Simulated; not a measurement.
# Na2S: the band gap under zero-point and thermal motion, part 2 of 5

How does the gap of Na2S change when the atoms vibrate?

DFT PBEsol, scalar-relativistic, plane waves, PAW; PAW set soft_1.

So far, gap on the ground-state mesh (eV): step 2 (the cell as tabulated) 2.36; step 3 (smearing width 0.01 eV, other band count) 2.36.

The database entry behind the starting cell differs from later determinations by our own check (about 0.15 % long), so it need not match the best structure at ambient conditions.

### Step 4. Linear response at Γ

The response to fields and displacements at Γ gives ε∞, the Born charges and the optical modes.

Contents of input.yaml:

```yaml
crystal:
  lattice:
    - [0.0, 3.2735, 3.2735]
    - [3.2735, 0.0, 3.2735]
    - [3.2735, 3.2735, 0.0]
  atoms:
    - { symbol: Na, position: [0.25, 0.25, 0.25] }
    - { symbol: Na, position: [0.75, 0.75, 0.75] }
    - { symbol: S, position: [0.0, 0.0, 0.0] }
kpoints:
  mp_grid: { grid: [8, 8, 8] }
hamiltonian:
  xc: pbesol
  pseudopotentials: { kind: paw, paw: { folder: soft_1 }, xc_functional: pbe }
scf:
  occupations: { method: fixed }
output:
  eigenvalues: true
phonons:
  method: dfpt
  dielectric: true
  rigid_motions: translations
```

The run is started by

```
dft run input.yaml --threads 4 --pin off --max-ram 10240MiB --backend cpu --events-out ev --progress --plain --runs-dir out
```

Numbers of over 12 decimals in the logs are rounded to 6 here.

Log:

```text
[...]
Crystal: 3 atoms, lattice volume = 70.156 Å³
Basis set: ecut = 420 eV, 1363 PW (Γ), exchange–correlation on 64×64×64 points (8 copies of the dense FFT grid, shifted against one another)
Bands: 16, of which v1, the nominal top of the filled ones, is band 12 counted from 1 (11 counted from 0)
Symmetry: 48 space group operations
k-points: 95 of 512 (irreducible under 4 space group operations, time reversal used)
[...]
SCF iter   1: F=—  HF=-3840.095776 eV  |F-HF|=—  |Δ(HF+E_count)|=         —  Δρ=3.78e-2  dr2=7.16e-1  ethr=3.10e-3  ⟨swp⟩=5.0  Hψ=7617  notcnv=0  defer=174
[...]
SCF iter   9: F=-3839.843753 eV  HF=-3839.843753 eV  |F-HF|=1.36e-12  |Δ(HF+E_count)|=  3.82e-11  Δρ=5.24e-8  dr2=2.75e-12  ethr=1.00e-12  ⟨swp⟩=9.1  Hψ=9031  notcnv=0
SCF 1 converged in 9 iterations: F = -3839.843753 eV  dr2 = 2.75e-12
[...]
DFPT response loops at Γ: preconditioner auto → none (the input reference at scf.mixing.eps_inf says where Resta's filter doesn't serve); β = 0.50; Broyden in place of MSR1
── the response to a field inside a basis, on 8×8×8 k-points: an SCF that follows is theirs, and a resumed run solves both again ──
Bands: 13, of which v1, the nominal top of the filled ones, is band 12 counted from 1 (11 counted from 0)
k-points: 60 of 512 (irreducible under 12 space group operations)
[...]
Eigensolver: Dense (60 Hₖ)
SCF iter   1: F=—  HF=-3839.841637 eV  |F-HF|=—  |Δ(HF+E_count)|=         —  Δρ=4.43e-5  dr2=1.79e-7  ethr=1.00e-1
[...]
SCF iter   2: F=-3839.841639 eV  HF=-3839.841638 eV  |F-HF|=3.59e-7  |Δ(HF+E_count)|=   1.03e-6  Δρ=2.17e-5  dr2=4.18e-8  ethr=7.47e-10
SCF 1 converged in 2 iterations: F = -3839.841639 eV  dr2 = 4.18e-8
[...]
SCF converged after 9 iterations
Free energy (F): -3839.843753 eV
[...]
Internal energy: -3839.843753 eV  (E = F + TS)
E sigma→0 (E₀):  -3839.843753 eV
Fermi energy:    1.871892 eV
[...]
--- Band table (eV; the first three rows and the last of 95) ---
  k-point 0: bands = [... 8 lower, -8.2482, 1.8719, 1.8719, 1.8719, 4.2332, 9.5049, 9.5049, 9.5049]
  k-point 1: bands = [... 8 lower, -8.2137, 1.4881, 1.8511, 1.8511, 4.7197, 9.2853, 9.5981, 9.5981]
  k-point 2: bands = [... 8 lower, -8.1284, 0.8490, 1.8027, 1.8027, 5.6018, 8.8183, 9.4193, 9.4193]
  k-point 94: bands = [... 8 lower, -7.9250, 0.8416, 0.8416, 1.2759, 6.5402, 9.0192, 9.0192, 9.0316]
--- Phonons (Γ-DFPT): 2 representative perturbations + reference, on 95 of 512 k-points (Σ response iterations 7) ---
  k mesh reduced under 4 symmetry operations, with k and −k counted as one. Each operation leaves every solved perturbation unchanged. A smaller set is not considered because the run solves the response to a homogeneous field
  ASR residual: 5.367e-5 → 0.000e0 eV/Å²; symmetrization residual: 1.887e-6 eV/Å²
  ASR residual per site (eV/Å²): 2.04e-5 2.04e-5 5.37e-5
  Γ frequencies (cm⁻¹): 0.00 0.00 0.00 183.46 183.46 183.46 196.42 196.42 196.42
  ε∞ (high-frequency dielectric tensor):
        3.554873     0.000000    -0.000000
        0.000000     3.554873    -0.000000
       -0.000000    -0.000000     3.554873
  ε⁰ (static dielectric tensor: ions relaxed, cell fixed):
        7.129692    -0.000000    -0.000000
       -0.000000     7.129692     0.000000
       -0.000000     0.000000     7.129692
  ε⁰ − ε∞ (ionic part):
        3.574818    -0.000000    -0.000000
       -0.000000     3.574818     0.000000
       -0.000000     0.000000     3.574818
  softest optical mode at Γ: 183.46 cm⁻¹; the repairs (sum rule, projections) moved no ω² at Γ by more than (0.81 cm⁻¹)²
  Born effective charges Z* (e; rows j = field, columns β = displacement):
    site 0:
         0.96364    0.00000    0.00000
        -0.00000    0.96364    0.00000
        -0.00000   -0.00000    0.96364
    site 1:
         0.96364    0.00000    0.00000
        -0.00000    0.96364    0.00000
         0.00000   -0.00000    0.96364
    site 2:
        -1.92729   -0.00000   -0.00000
         0.00000   -1.92729   -0.00000
        -0.00000    0.00000   -1.92729
  Z* charge neutrality: 8.082e-4 e pre-enforcement
  solved inside a basis spanned on kpoints, on 8×8×8 k-points, its susceptibility summed on 12×12×12: ε∞ is read to err by 7.9e-3, Z* by 1.0e-2 e (field_mesh: kpoints solves on kpoints); Z* is corrected for what the basis lacks
  optical modes at Γ without the LO–TO term, one row a degenerate level:
      ω (cm⁻¹)  modes    IR ((D/Å)²/amu)
        183.46      3             0.0000
        196.42      3            13.6101
  optical modes at Γ + LO–TO along q̂ = [1.0000, 0.0000, 0.0000]:
      ω (cm⁻¹)  modes    IR ((D/Å)²/amu)
        183.46      3             0.0000
        196.42      2             9.0734
        278.17      1             4.5367
  optical modes at Γ + LO–TO along q̂ = [0.0000, 1.0000, 0.0000]:
      ω (cm⁻¹)  modes    IR ((D/Å)²/amu)
        183.46      3             0.0000
        196.42      2             9.0734
        278.17      1             4.5367
  optical modes at Γ + LO–TO along q̂ = [0.0000, 0.0000, 1.0000]:
      ω (cm⁻¹)  modes    IR ((D/Å)²/amu)
        183.46      3             0.0000
        196.42      2             9.0734
        278.17      1             4.5367
```

It took 21 s on 4 threads of Arm Neoverse V1, shared host; peak memory 0.64 GiB.

This step gave:

- point group: m-3m

ε∞:

```
3.55 0.00 0.00
0.00 3.55 0.00
0.00 0.00 3.55
```

ε₀ (ions relaxed, fixed cell):

```
7.13 0.00 0.00
0.00 7.13 0.00
0.00 0.00 7.13
```

Born charge (rows field, columns displacement) (e), principal values of the symmetric part by kind of site:

```tsv
atom	atoms with these values	low	middle	high	mean
Na1	2	0.96	0.96	0.96	0.96
S3	1	-1.93	-1.93	-1.93	-1.93
```

In full for Na1:

```
0.96 0.00 0.00
0.00 0.96 0.00
0.00 0.00 0.96
```

Transverse modes. Infrared lines, with heights relative to the strongest:

```tsv
position (cm⁻¹)	label	IR intensity ((D/A)^2/amu), degenerate modes summed, relative
184	T2g	0.0
196	T1u	100
```

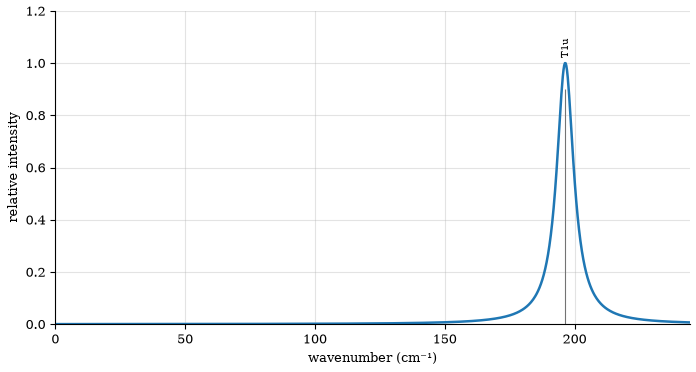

The infrared spectrum, broadened with Lorentzians of width 8 cm⁻¹; bars mark the lines.

No LO-TO term; unit eigenvectors of the mass-weighted matrix. The modes at Γ (shares of kinetic energy by element, %):

```tsv
mode	frequency (cm⁻¹)	symmetry	Na %	S %
1	0.0	T1u	59	41
2	0.0	T1u	59	41
3	0.0	T1u	59	41
4	183.5	T2g	100	0
5	183.5	T2g	100	0
6	183.5	T2g	100	0
7	196.4	T1u	41	59
8	196.4	T1u	41	59
9	196.4	T1u	41	59
```

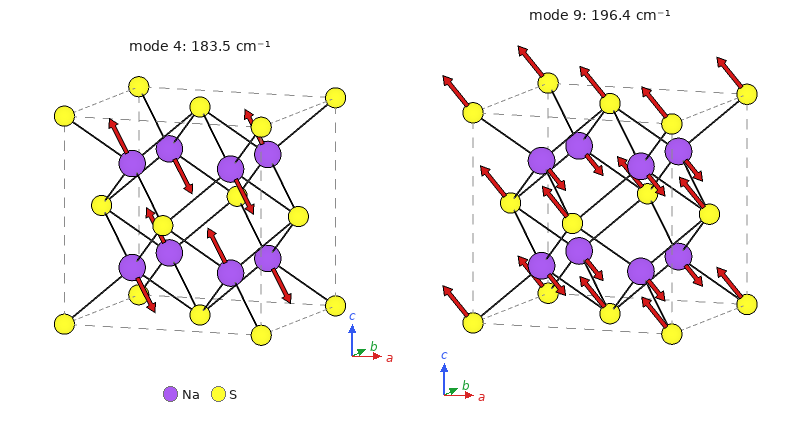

Displacement patterns of modes 4 and 9 at Γ; arrows are exaggerated. Some periodic images of atoms are drawn too.

The ions raise the dielectric constant from 3.55 to 7.13, as means over the axes. At Γ itself the modes leave out the LO-TO term; with it the longitudinal polar modes lie above their transverse partners.

### Step 5. Phonons

input.yaml, the sections that differ from step 4:

```yaml
kpoints:
  mp_grid: { grid: [9, 9, 9] }
phonons:
  method: dfpt
  qmesh: [3, 3, 3]
  temperatures: { t_max: 1000, t_step: 50 }
  qpath:
    path:
      - [[0.0, 0.0, 0.0], [0.5, 0.0, 0.5], [0.625, 0.25, 0.625]]
      - [[0.375, 0.375, 0.75], [0.0, 0.0, 0.0], [0.5, 0.5, 0.5], [0.5, 0.25, 0.75], [0.5, 0.0, 0.5]]
    npoints: 10
# crystal, hamiltonian, scf, output: as in step 4
```

Log:

```text
Warning: phonons: the dynamical matrix that this run interpolates holds no multipole term above the dipole-dipole one, and a site of this crystal is no centre of inversion, so its interpolated transverse optical and acoustic branches and sound speeds can stay off near Gamma, and the density of states and the thermodynamics with them. What a run solves at a wave vector of phonons.qpoints, Gamma apart, where the deck admits one, is free of this, and under fd what a larger phonons.supercell samples
[...]
Crystal: 3 atoms, lattice volume = 70.156 Å³
Basis set: ecut = 420 eV, 1363 PW (Γ), exchange–correlation on 64×64×64 points (8 copies of the dense FFT grid, shifted against one another)
Bands: 16, of which v1, the nominal top of the filled ones, is band 12 counted from 1 (11 counted from 0)
Symmetry: 48 space group operations
k-points: 35 of 729
[...]
SCF iter   1: F=—  HF=-3840.095794 eV  |F-HF|=—  |Δ(HF+E_count)|=         —  Δρ=3.78e-2  dr2=7.17e-1  ethr=3.10e-3  ⟨swp⟩=5.0  Hψ=2805  notcnv=0  defer=60
[...]
SCF iter   9: F=-3839.843754 eV  HF=-3839.843754 eV  |F-HF|=2.73e-12  |Δ(HF+E_count)|=  4.00e-11  Δρ=5.41e-8  dr2=2.90e-12  ethr=1.00e-12  ⟨swp⟩=7.1  Hψ=3583  notcnv=0
SCF 1 converged in 9 iterations: F = -3839.843754 eV  dr2 = 2.90e-12
[...]
k-points: 75 of 729 (irreducible under 8 space group operations, time reversal used)
[...]
SCF iter   6: F=-3839.843754 eV  HF=-3839.843754 eV  |F-HF|=4.73e-11  |Δ(HF+E_count)|=  3.73e-11  Δρ=2.70e-7  dr2=6.00e-11  ethr=1.00e-12  ⟨swp⟩=5.4  Hψ=4571  notcnv=0
SCF 2 converged in 6 iterations: F = -3839.843754 eV  dr2 = 6.00e-11
[...]
Bands: 13, of which v1, the nominal top of the filled ones, is band 12 counted from 1 (11 counted from 0)
k-points: 110 of 1000 (irreducible under 12 space group operations)
[...]
Eigensolver: Dense (110 Hₖ)
SCF iter   1: F=—  HF=-3839.841542 eV  |F-HF|=—  |Δ(HF+E_count)|=         —  Δρ=5.08e-5  dr2=2.38e-7  ethr=1.00e-1
[...]
SCF iter   2: F=-3839.841544 eV  HF=-3839.841543 eV  |F-HF|=4.35e-7  |Δ(HF+E_count)|=   1.26e-6  Δρ=2.50e-5  dr2=5.57e-8  ethr=9.90e-10
SCF 1 converged in 2 iterations: F = -3839.841544 eV  dr2 = 5.57e-8
[...]
DFPT response loops at q = (0, 0, 0.333333) (fractional): preconditioner auto → Resta (q_TF=auto, 2.282 Å⁻¹)  ε∞=5.0 (no band partly filled); β = 1.00, the filter's whole step (`scf.mixing.beta` (0.50) is not read by the response loops at its default; to damp them type it under 1.00, their step now; it binds the ground state too); Broyden in place of MSR1
[...]
SCF converged after 9 iterations
Free energy (F): -3839.843754 eV
[...]
Internal energy: -3839.843754 eV  (E = F + TS)
E sigma→0 (E₀):  -3839.843754 eV
Fermi energy:    1.871881 eV
[...]
--- Band table (eV; the first three rows and the last of 35) ---
  k-point 0: bands = [... 8 lower, -8.2482, 1.8719, 1.8719, 1.8719, 4.2332, 9.5049, 9.5049, 9.5049]
  k-point 1: bands = [... 8 lower, -8.2207, 1.5561, 1.8553, 1.8553, 4.6311, 9.3278, 9.5863, 9.5863]
  k-point 2: bands = [... 8 lower, -8.1497, 0.9848, 1.8144, 1.8144, 5.4075, 8.9280, 9.5021, 9.5021]
  k-point 34: bands = [... 8 lower, -7.9307, 0.7170, 0.9492, 1.3390, 6.5548, 8.6742, 8.8228, 9.6177]
--- Phonons (Γ-DFPT): 2 representative perturbations + reference (Σ response iterations 7) ---
  ASR residual: 5.351e-5 → 0.000e0 eV/Å²; symmetrization residual: 1.252e-6 eV/Å²
  ASR residual per site (eV/Å²): 2.44e-5 2.44e-5 5.35e-5
  Γ frequencies (cm⁻¹): 0.00 0.00 0.00 183.46 183.46 183.46 196.42 196.42 196.42
  Unit cell's response to a homogeneous field: 3 representative field directions (Σ response iterations 15)
  ε∞ (high-frequency dielectric tensor):
        3.554839     0.000000     0.000000
        0.000000     3.554839    -0.000000
        0.000000    -0.000000     3.554839
  ε⁰ (static dielectric tensor): not given — the deck does not say what the cell's rigid motions are, and on a molecule in a box or a wire the rigid rotations would enter the sum over the modes at Γ. For a crystal or a slab, whose only rigid motions are the translations, set phonons.rigid_motions: translations.
  Born effective charges Z* (e; rows j = field, columns β = displacement):
    site 0:
         0.96362    0.00000    0.00000
        -0.00000    0.96362    0.00000
         0.00000    0.00000    0.96362
    site 1:
         0.96362    0.00000    0.00000
        -0.00000    0.96362    0.00000
         0.00000    0.00000    0.96362
    site 2:
        -1.92725   -0.00000   -0.00000
         0.00000   -1.92725   -0.00000
        -0.00000   -0.00000   -1.92725
  Z* charge neutrality: 9.507e-4 e pre-enforcement
  solved inside a basis spanned on the 9×9×9 k-mesh, on 10×10×10 k-points, its susceptibility summed on 14×14×14: ε∞ is read to err by 7.9e-3, Z* by 1.0e-2 e; Z* is corrected for what the basis lacks
  optical modes at Γ without the LO–TO term, one row a degenerate level:
      ω (cm⁻¹)  modes    IR ((D/Å)²/amu)
        183.46      3             0.0000
        196.42      3            13.6096
  optical modes at Γ + LO–TO along q̂ = [1.0000, 0.0000, 0.0000]:
      ω (cm⁻¹)  modes    IR ((D/Å)²/amu)
        183.46      3             0.0000
        196.42      2             9.0731
        278.17      1             4.5365
  optical modes at Γ + LO–TO along q̂ = [0.0000, 1.0000, 0.0000]:
      ω (cm⁻¹)  modes    IR ((D/Å)²/amu)
        183.46      3             0.0000
        196.42      2             9.0731
        278.17      1             4.5365
  optical modes at Γ + LO–TO along q̂ = [0.0000, 0.0000, 1.0000]:
      ω (cm⁻¹)  modes    IR ((D/Å)²/amu)
        183.46      3             0.0000
        196.42      2             9.0731
        278.17      1             4.5365
--- Phonons (arbitrary-q DFPT): 4 irreducible q on the 3×3×3 mesh ---
  q = [0.0000, 0.0000, 0.0000] (star 1, of the zone-centre solve; hermiticity 9.34e-7, symmetrization 8.40e-13): -0.00 0.00 0.00 183.46 183.46 183.46 196.42 196.42 196.42
  q = [0.0000, 0.0000, 0.3333] (star 8, 2 solved perturbations on 405 of 729 k-point pairs; hermiticity 9.74e-7, symmetrization 7.69e-10): 81.74 81.74 142.27 167.92 167.92 173.92 198.36 198.36 246.39
  q = [0.0000, 0.3333, 0.3333] (star 6, 4 solved perturbations in 720 linear systems a pass and spin channel, the states on 225 of 729 k-point pairs; hermiticity 6.34e-7, symmetrization 1.37e-9): 91.84 91.84 130.42 163.98 164.42 164.42 206.16 206.16 259.67
[...]
sum rule: each row above includes the acoustic sum rule's correction from the zone centre's row sums; it moved no ω² by more than (0.67 cm⁻¹)²
  mesh force constants: q→R imaginary residual 0.00e0; ASR residual 5.351e-5 → 0.000e0 eV/Å²; symmetrization residual 1.332e-15 eV/Å²
  interpolated dispersion: 63 rows × 9 modes
  density of states and harmonic sums: on the 18×18×18 q-mesh, interpolated from the force constants of a 3×3×3 supercell (with the dipole–dipole term)
  largest difference from the sums on the solved wave vectors: F 2.82e-2 eV, S 3.77e-5 and C_V 9.51e-6 eV/K
  zero-point energy: 0.091796 eV/cell   skipped modes (ω ≤ 0): 3   left out of the sums: 5.72e-5 of the cell's modes: C_V's classical limit lies that fraction below 3 k_B per atom; for a crystal, a wire or a layer, F and S can be off by more, and a phonons.interpolated_qmesh denser along its periods is the remedy for the sampling
```

Elapsed: 97 s, on 4 threads; peak memory 1.2 GiB; 6.3 min of CPU time.

Numbers from this step:

| Property | Result |
| --- | --- |
| ε static absent | rigid_motions_undeclared |
| lowest frequency on the path | 0 cm⁻¹ |
| zero point energy | 0.09180 eV/cell |
| unstable on mesh | no |
| share of modes beyond 3i cm⁻¹ on the dense interpolated mesh | 0 |
| highest frequency | 277.2 cm⁻¹ |
| mean frequency | 164.5 cm⁻¹ |
| Debye temperature (second moment) | 319 K, from the second moment of the spectrum |
| logarithmic mean frequency | 156 cm⁻¹ |

LO-TO term included. Phonon branches along the path, in cm⁻¹:

```tsv
point	branch 1	branch 2	branch 3	branch 4	branch 5	branch 6	branch 7	branch 8	branch 9
Γ	0	0	0	184	184	184	196	196	278
X	106	116	116	155	155	206	206	212	239
U	107	127	128	141	175	200	203	206	228
jump to K	107	127	128	141	175	200	203	206	228
Γ	0	0	0	184	184	184	196	196	278
L	100	100	162	162	162	197	197	198	214
W	107	115	150	150	160	199	199	217	221
X	106	116	116	155	155	206	206	212	239
```

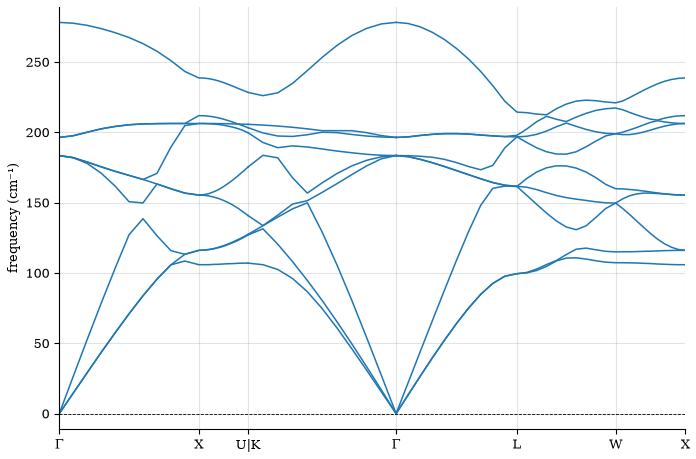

Phonon branches along the path.

Tetrahedra on 18 18 18, mean over bins of 5 cm⁻¹. Table of phonon density of states by wavenumber; read off at these points:

```tsv
wavenumber (cm⁻¹)	phonon density of states (1/cm⁻¹/cell)
2	1.0e-5
18	5.9e-4
32	0.00214
52	0.00598
68	0.0107
82	0.0183
98	0.0368
108	0.0928
118	0.0570
132	0.0428
148	0.0369
162	0.0667
168	0.0748
182	0.0689
198	0.0886
202	0.195
212	0.0269
228	0.0349
248	0.0162
262	0.0105
278	0.00128
```

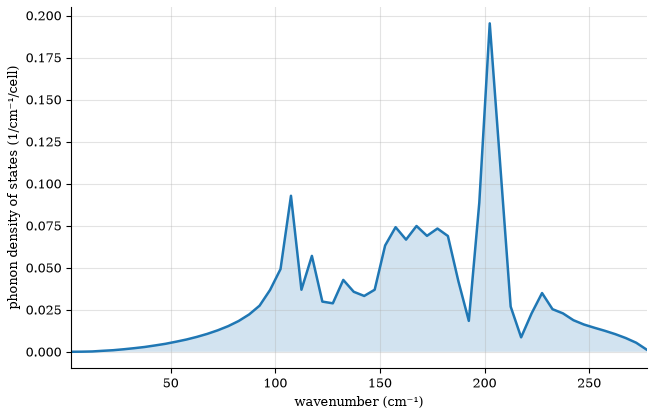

Phonon density of states, plotted against wavenumber.

On this path the spectrum ends at 278 cm⁻¹ (at Γ). No branch goes imaginary on this path.

(Continued in part 3 of 5.)

[Launcher and loader lines and one remark on files are left out of these logs.]

[Logs are printed without paths, hosts, clocks, repeated set-up lines and the standing remarks that a program may print on its own settings, such as how far it seeks lower states.]

[Hosts, paths, dates, database ids (printed as entryN), source tags and the programs' standing remarks are cut or masked in the printed files.]
